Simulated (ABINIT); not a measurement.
# Beyond one shot: In2S3 (R-3c), part 4 of 4

Aim: iterate the self-energy on In2S3 (R-3c) and follow the gap from cycle to cycle.

ABINIT 10.8.3; PBEsol and many-body steps on it, plane waves. Known limits of the many-body steps: not at the basis limit; mesh may overstate the screening; no spin-orbit coupling; coarse k mesh.

So far. Step 20 (Self-consistent COHSEX, cycle 6): Against the cycle before, the gap moves by −0.036 eV.

### Step 23. Self-consistent COHSEX, cycle 7

This step: self-consistent COHSEX on PBEsol, plane waves, norm-conserving pseudopotentials.

File run.abi:

```
acell 3*1.0 Angstrom
rprim 
  3.280500000020 1.893997558088 5.856666666700
  -3.280500000020 1.893997558088 5.856666666700
  0.000000000000 -3.787995116177 5.856666666700
ntypat 2
znucl 49 16
natom 10
typat 1 1 1 1 2 2 2 2 2 2
xred 
  0.355000000000 0.355000000000 0.355000000000
  0.145000000000 0.145000000000 0.145000000000
  0.645000000000 0.645000000000 0.645000000000
  0.855000000000 0.855000000000 0.855000000000
  0.560000000000 0.940000000000 0.250000000000
  0.250000000000 0.560000000000 0.940000000000
  0.940000000000 0.250000000000 0.560000000000
  0.440000000000 0.060000000000 0.750000000000
  0.750000000000 0.440000000000 0.060000000000
  0.060000000000 0.750000000000 0.440000000000
pp_dirpath "pseudos"
pseudos "In.upf, S.upf"
ecut 33
ngkpt 2 2 2
nshiftk 1
shiftk 0 0 0
kptopt 1
chksymbreak 0
istwfk *1
occopt 1
irdwfk 1
optdriver 4
nband 149
gwcalctyp 27
ecutsigx 33
symsigma 0
nkptgw 4
kptgw 
  0.0000000000 0.0000000000 0.0000000000
  0.5000000000 0.0000000000 0.0000000000
  0.5000000000 0.5000000000 0.0000000000
  0.5000000000 0.5000000000 0.5000000000
bdgw 
  43 70
  43 70
  43 70
  43 70
ecuteps 3.2
irdscr 1
irdqps 1
rhoqpmix 0.3
indata_prefix "in"
outdata_prefix "out"
tmpdata_prefix "tmp"
```

The run is started by

```sh
$ OMP_NUM_THREADS=1 mpirun -n 4 abinit run.abi > log
```

Numbers of over 12 decimals in the logs are rounded to 6 here.

The program printed:

```text
.Version 10.8.3 of ABINIT. v10.8.2 released Aug 2026.

 Symmetries : space group R-3 c (#167); Bravais hR (rhombohedral)
[... echo of the input left out ...]
== DATASET  1 ==================================================================
-   mpi_nproc: 4, omp_nthreads: 1 (-1 if OMP is not activated)

--- !DatasetInfo
iteration_state: {dtset: 1, }
dimensions: {natom: 10, nkpt: 4, mband: 149, nsppol: 1, nspinor: 1, nspden: 1, mpw: 13350, }
cutoff_energies: {ecut:  33.0, pawecutdg:  -1.0, }
[...]
.  kptgw no:  2; Maximum DeltaE = (   0.006  -0.000) for band index: 18
.  kptgw no:  3; Maximum DeltaE = (   0.003  -0.000) for band index: 18
.  kptgw no:  4; Maximum DeltaE = (   0.003   0.000) for band index: 18

== END DATASET(S) ==============================================================
================================================================================

 -outvars: echo values of variables after computation  --------
           etotal      0.0000000000E+00
            nband         149
             nkpt           4
          spgroup         167
 [... the other variables as echoed above ...]

 Calculation completed.
```

The job ended after 4.4 min (4 MPI ranks of Intel Xeon Platinum 8259CL at 2.50GHz (Skylake/Cascade Lake), shared host; peak memory 5 GiB; 18 min of CPU time).

Numbers from this step:

```yaml
quasiparticle_gap_on_the_mesh: 2.265 eV
gap_of_the_density_functional_on_the_mesh: 0.6218 eV
k_of_the_valence_top: 0.5, 0, 0
k_of_the_conduction_bottom: 0, 0, 0
least_direct_quasiparticle_gap_on_the_computed_points: 2.364 eV
```

Against the cycle before, the gap moves by −0.019 eV.

### Step 24. Screening, 2×2×2 mesh, 149 bands, screening to 87.1 eV

This step: RPA screening on PBEsol, plane waves, norm-conserving pseudopotentials.

Changes to run.abi since step 23:

```diff
@@ -31,22 +31,15 @@
 irdwfk 1
-optdriver 4
+optdriver 3
 nband 149
+ecuteps 3.2
+inclvkb 2
+awtr 1
+symchi 1
 gwcalctyp 27
-ecutsigx 33
-symsigma 0
-nkptgw 4
-kptgw 
-  0.0000000000 0.0000000000 0.0000000000
-  0.5000000000 0.0000000000 0.0000000000
-  0.5000000000 0.5000000000 0.0000000000
-  0.5000000000 0.5000000000 0.5000000000
-bdgw 
-  43 70
-  43 70
-  43 70
-  43 70
-ecuteps 3.2
-irdscr 1
-irdqps 1
-rhoqpmix 0.3
+nfreqre 1
+nfreqim 0
+mbpt_sciss 1.555 eV
+nqptdm 1
+qptdm 
+  0 0 0
 indata_prefix "in"
```

The program printed:

```text
.Version 10.8.3 of ABINIT. v10.8.2 released Aug 2026.

 Symmetries : space group R-3 c (#167); Bravais hR (rhombohedral)
[... echo of the input left out ...]
== DATASET  1 ==================================================================
-   mpi_nproc: 4, omp_nthreads: 1 (-1 if OMP is not activated)

--- !DatasetInfo
iteration_state: {dtset: 1, }
dimensions: {natom: 10, nkpt: 4, mband: 149, nsppol: 1, nspinor: 1, nspden: 1, mpw: 13350, }
cutoff_energies: {ecut:  33.0, pawecutdg:  -1.0, }
[...]
[... chi0 elements left out ...]
 For q-point:  0.000010 0.000020 0.000030
  dielectric constant =  17.9013
  dielectric constant without local fields =  18.6256

  Average fulfillment of the sum rule on Im[epsilon] for q-point    1 :     34.77  [%]
[... wings left out ...]
== END DATASET(S) ==============================================================
================================================================================

 -outvars: echo values of variables after computation  --------
           etotal      0.0000000000E+00
            nband         149
             nkpt           4
          spgroup         167
 [... the other variables as echoed above ...]

 Calculation completed.
```

Elapsed: 2.4 min, on 4 MPI ranks; peak memory 3.4 GiB.

This step gave:

```yaml
eps_infinity_with_local_fields_on_this_mesh_along_the_program_s_q_direction: 17.90
the_same_without_local_fields: 18.63
plasma_frequency: 27.53 eV
plane_waves_in_the_screening_matrix: 405
```

This screening uses the functional's bands under a rigid shift, the mean opening of the cycle before.

### Step 25. Screening, 2×2×2 mesh, 149 bands, screening to 87.1 eV

This step: RPA screening on PBEsol from quasiparticle energies and orbitals, plane waves, norm-conserving pseudopotentials.

Changes to run.abi since step 24:

```diff
@@ -40,6 +40,8 @@
 nfreqim 0
-mbpt_sciss 1.555 eV
-nqptdm 1
+irdqps 1
+nqptdm 3
 qptdm 
-  0 0 0
+  0.5000000000 0.0000000000 0.0000000000
+  0.5000000000 0.5000000000 0.0000000000
+  0.5000000000 0.5000000000 0.5000000000
 indata_prefix "in"
```

File mrgscr.stdin:

```
2
merged
q0_SCR
out_SCR
1
```

The run is started by

```sh
$ OMP_NUM_THREADS=1 mpirun -n 4 abinit run.abi > log; mrgscr < mrgscr.stdin
```

The program printed:

```text
.Version 10.8.3 of ABINIT. v10.8.2 released Aug 2026.

 Symmetries : space group R-3 c (#167); Bravais hR (rhombohedral)
[... echo of the input left out ...]
== DATASET  1 ==================================================================
-   mpi_nproc: 4, omp_nthreads: 1 (-1 if OMP is not activated)

--- !DatasetInfo
iteration_state: {dtset: 1, }
dimensions: {natom: 10, nkpt: 4, mband: 149, nsppol: 1, nspinor: 1, nspden: 1, mpw: 13350, }
cutoff_energies: {ecut:  33.0, pawecutdg:  -1.0, }
[...]
q-point number  1        q = ( 0.500000, 0.000000, 0.000000) [r.l.u.]
--------------------------------------------------------------------------------
[... chi0 elements left out ...]
  Average fulfillment of the sum rule on Im[epsilon] for q-point    2 :     38.97  [%]

--------------------------------------------------------------------------------
  q-point number  2        q = ( 0.500000, 0.500000, 0.000000) [r.l.u.]
--------------------------------------------------------------------------------
[... chi0 elements left out ...]
  Average fulfillment of the sum rule on Im[epsilon] for q-point    3 :     38.32  [%]

 [... 1 further q-points ...]
```

Wall time 74 s (4 MPI ranks); peak memory 2.9 GiB; 4.9 min of CPU time.

Numbers from this step:

```yaml
plasma_frequency: 27.53 eV
plane_waves_in_the_screening_matrix: 405
```

This screening reads the quasiparticle levels of the cycle before.

### Step 26. Self-consistent COHSEX, cycle 8

This step: self-consistent COHSEX on PBEsol, plane waves, norm-conserving pseudopotentials.

Changes to run.abi since step 25:

```diff
@@ -31,14 +31,10 @@
 irdwfk 1
-optdriver 3
+optdriver 4
 nband 149
-ecuteps 3.2
-inclvkb 2
-awtr 1
-symchi 1
 gwcalctyp 27
-nfreqre 1
-nfreqim 0
-irdqps 1
-nqptdm 3
-qptdm 
+ecutsigx 33
+symsigma 0
+nkptgw 4
+kptgw 
+  0.0000000000 0.0000000000 0.0000000000
   0.5000000000 0.0000000000 0.0000000000
@@ -46,2 +42,11 @@
   0.5000000000 0.5000000000 0.5000000000
+bdgw 
+  43 70
+  43 70
+  43 70
+  43 70
+ecuteps 3.2
+irdscr 1
+irdqps 1
+rhoqpmix 0.3
 indata_prefix "in"
```

The run is started by

```sh
$ OMP_NUM_THREADS=1 mpirun -n 4 abinit run.abi > log
```

The program printed:

```text
.Version 10.8.3 of ABINIT. v10.8.2 released Aug 2026.

 Symmetries : space group R-3 c (#167); Bravais hR (rhombohedral)
[... echo of the input left out ...]
== DATASET  1 ==================================================================
-   mpi_nproc: 4, omp_nthreads: 1 (-1 if OMP is not activated)

--- !DatasetInfo
iteration_state: {dtset: 1, }
dimensions: {natom: 10, nkpt: 4, mband: 149, nsppol: 1, nspinor: 1, nspden: 1, mpw: 13350, }
cutoff_energies: {ecut:  33.0, pawecutdg:  -1.0, }
[...]
.  kptgw no:  2; Maximum DeltaE = (   0.003  -0.000) for band index: 18
.  kptgw no:  3; Maximum DeltaE = (   0.002   0.000) for band index: 17
.  kptgw no:  4; Maximum DeltaE = (   0.001  -0.000) for band index: 18

== END DATASET(S) ==============================================================
================================================================================

 -outvars: echo values of variables after computation  --------
           etotal      0.0000000000E+00
            nband         149
             nkpt           4
          spgroup         167
 [... the other variables as echoed above ...]

 Calculation completed.
```

It took 4.2 min on 4 MPI ranks; peak memory 5 GiB.

This step gave:

* quasiparticle gap on the mesh: 2.256 eV
* gap of the density functional on the mesh: 0.6218 eV
* k of the valence top: 0.5, 0, 0
* k of the conduction bottom: 0, 0, 0
* least direct quasiparticle gap on the computed points: 2.355 eV

Against the cycle before, the gap moves by −0.009 eV.

### Step 27. Side by side

Times are wall times on 4 MPI ranks of Intel Xeon Platinum 8259CL at 2.50GHz (Skylake/Cascade Lake), shared host, good to a factor of about two. A run's time includes the screening step that it read.

```csv
run,mesh,bands,screening cutoff (eV),DFT gap (eV),gap on the mesh (eV),direct (eV),ε∞ used,time
G0W0,2×2×2,149,87.1,0.622,1.677,1.762,41.17,5.4 min
"self-consistent COHSEX, cycle 1",2×2×2,149,87.1,0.622,2.133,2.236,41.17,10 min
"self-consistent COHSEX, cycle 2",2×2×2,149,87.1,0.622,2.468,2.572,18.80,9.6 min
"self-consistent COHSEX, cycle 3",2×2×2,149,87.1,0.622,2.452,2.555,16.99,8.6 min
"self-consistent COHSEX, cycle 4",2×2×2,149,87.1,0.622,2.379,2.481,17.04,9.1 min
"self-consistent COHSEX, cycle 5",2×2×2,149,87.1,0.622,2.320,2.421,17.37,8.8 min
"self-consistent COHSEX, cycle 6",2×2×2,149,87.1,0.622,2.284,2.384,17.64,8.7 min
"self-consistent COHSEX, cycle 7",2×2×2,149,87.1,0.622,2.265,2.364,17.81,8.3 min
"self-consistent COHSEX, cycle 8",2×2×2,149,87.1,0.622,2.256,2.355,17.90,7.8 min
```

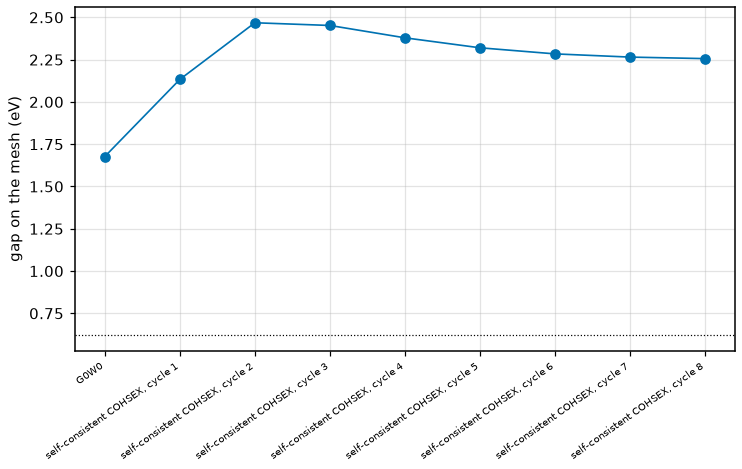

The gap through the cycles; the dotted line is the starting gap.

### Step 28. Results

```
G0W0                            : 1.677 eV
self-consistent COHSEX, cycle 1 : 2.133 eV
self-consistent COHSEX, cycle 2 : 2.468 eV
self-consistent COHSEX, cycle 3 : 2.452 eV
self-consistent COHSEX, cycle 4 : 2.379 eV
self-consistent COHSEX, cycle 5 : 2.320 eV
self-consistent COHSEX, cycle 6 : 2.284 eV
self-consistent COHSEX, cycle 7 : 2.265 eV
self-consistent COHSEX, cycle 8 : 2.256 eV
known limits                    : not at the basis limit; mesh may overstate the screening; no spin-orbit coupling; coarse k mesh
```

In words: Only the bands that the input lists are updated; the others, empty or deep, keep the functional's energies or take a rigid shift. Self-consistent COHSEX ends at 2.26 eV, +0.58 eV from G0W0, after 8 cycles that took 66 min beside the first screening; the last moved the gap by 0.009 eV. Bands and cutoff are finite, so the gap is not at the basis limit. The miss can reach some tenths of an eV and take either sign; the mesh is an error of its own. A denser mesh or path gives a starting gap of 0.46 eV: the GW mesh misses a band edge, so its gaps are not the fundamental one. The 2×2×2 mesh is coarse for this cell, which bears on the long-range parts of exchange and screening. For the PBEsol start: The RPA ε∞ on this mesh reaches over 25; with a narrow direct gap a coarse mesh can overstate it, and the correction is then too small. In the updated screening the q = 0 part is built from Kohn-Sham bands under a rigid shift, the other q from the quasiparticle levels. The many-body steps are scalar-relativistic: spin-orbit coupling is not in them.

[Paths, hosts, dates, memory and timing lines, banners, echoed tables and standing remarks are left out of the program output.]

[Logs are printed without paths, hosts, clocks, repeated set-up lines and the standing remarks that a program may print on its own settings, such as how far it seeks lower states.]

[Runs of the session that timed out or met a known fault of the program may be left out.]

[Hosts, paths, dates, database ids (printed as entryN), source tags and the programs' standing remarks are cut or masked in the printed files.]

[G0W0 gaps are taken among the corrected bands and points alone; a level outside them can change the order at an edge.]

[Where the unnamed code stands beside ABINIT at settings called matched, ABINIT's density can come from a denser mesh and the files from another edition; pairs whose starting gaps differed by over 0.03 eV were left out, so agreement reads better than it is.]
